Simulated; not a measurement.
# Atoms in Ta₃Au

Ta₃Au in the cubic space group Pm3̄n; a = 5.239 Å. This is the relaxed structure, by PBE.

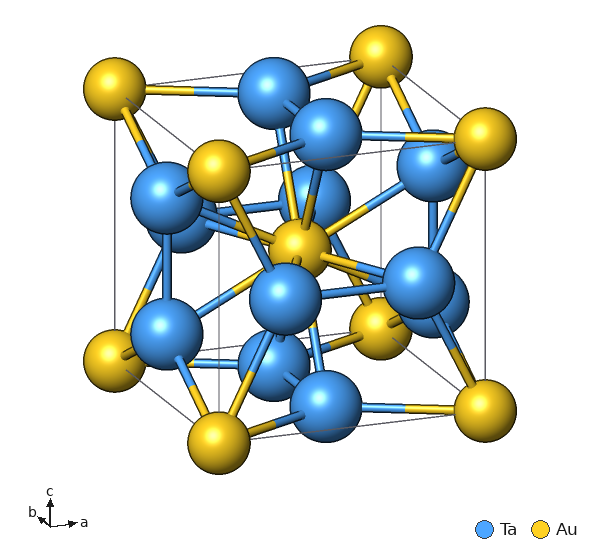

An atom on a face belongs half to this cell, one on an edge a quarter and one at a corner an eighth, since the neighbouring cells share it. That gives:

| element | place | drawn | share of each | atoms |
| --- | --- | --- | --- | --- |
| Ta | on a face | 12 | 1/2 | 6 |
| Au | at a corner | 8 | 1/8 | 1 |
| Au | inside | 1 | 1 | 1 |

So the cell holds 6 Ta and 2 Au, which is two formula units of Ta₃Au.

Its volume is 143.76 Å³ and the atoms in it weigh 1479.62 u, so the density is 1479.62 × 1.6605 / 143.76 = 17.09 g/cm³.

Measured cost: 18 s on 4 threads of Arm Neoverse V1, shared host (cell relaxation, PBE, Ta3Au, 8 atoms, k-mesh 6×6×6, cutoff 420 eV).
